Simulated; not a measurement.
# Run report: CH5N, single-point calculation

- system: CH5N
- method: RKS PBE-QIDH (frozen core)/def2-TZVPP

The geometry comes from this level: PBE0-D4/def2-TZVP.

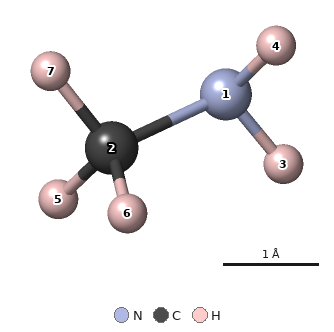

The structure as given in the input (ball-and-stick view, seen at a tilt; atoms are numbered from 1 in the order of the input). Bond lengths as drawn: C–H 1.09 to 1.10 Å, C–N 1.45 Å and H–N 1.01 Å.

**Key numbers**

| quantity | value |
| --- | --- |
| outcome | converged |
| total energy | −2605.9701 eV |
| mean-field energy | −2601.8816 eV |
| SCF solution under orbital rotations | stable |
| hardware | 4 threads of Arm Neoverse V2, 23 GiB of memory available, shared host |
| wall time | 0.75 s (CPU time 2.6 s) |
| peak memory | 0.51 GiB |

**Input**
```yaml
crystal:
  periodic: [false, false, false]
  atoms:
    - {symbol: N, position_ang: [0.709067, 0.753952, 0.393465]}
    - {symbol: C, position_ang: [1.452347, -0.475067, 0.613270]}
    - {symbol: H, position_ang: [1.014200, 1.207650, -0.457922]}
    - {symbol: H, position_ang: [0.872329, 1.408739, 1.147399]}
    - {symbol: H, position_ang: [1.252231, -1.170531, -0.204985]}
    - {symbol: H, position_ang: [2.542955, -0.358122, 0.694548]}
    - {symbol: H, position_ang: [1.099457, -0.952545, 1.530196]}
basis:
  gaussian: {orbitals: def2-TZVPP}
hamiltonian: {xc: {name: PBE-QIDH}}
```

Run as:
```bash
dft run in.yaml --threads 4 --pin off --events-out ev --progress --plain --max-ram 9574MiB
```

**Output**
```
Functional definition: PBE-QIDH
  name "PBE-QIDH"
  cite "Brémond, Sancho-García, Pérez-Jiménez & Adamo, J. Chem. Phys. 141, 031101 (2014) doi:10.1063/1.4890314"
  cite "Perdew, Burke & Ernzerhof, Phys. Rev. Lett. 77, 3865 (1996) doi:10.1103/PhysRevLett.77.3865"
  parameter a = 3^(-1/3)
  parameter c = 1/3
  exchange = (1 - a)*pbe_x + a*exact_x
  correlation = (1 - c)*pbe_c + c*(mp2_os + mp2_ss)
759 factors; integrals over basis functions are off by at most 1.1e-3 eV
mean field evaluation 1: about -2598.9683 eV, gradient 3.8e1 eV
mean field evaluation 2: about -2598.9681 eV, gradient 3.8e1 eV
mean field evaluation 4: about -2601.8691 eV, gradient 2.2e0 eV
mean field evaluation 8: about -2601.8816 eV, gradient 2.7e-2 eV
mean field evaluation 16: about -2601.8816 eV, gradient 2.1e-6 eV
mean field -2601.88158744 eV, -95.6173847196 hartree, gradient 2.1e-6 eV, S^2 0.000000; 0 other end points of the search recorded, 0 dependent functions left out
2 core orbitals not correlated: weight in the atoms' cores, before any rotation towards them, 1.000 or more for the frozen orbitals, at most 0.000 for the correlated occupied ones
reference -2601.88159682 eV, -95.6173850643 hartree; 7, 7 occupied and 123, 123 virtual orbitals, 759 factors
second order -12.26544801 eV of doubles, -0.00000000 eV of singles
Total energy: -2605.97007949 eV, -95.7676340312 hartree
```
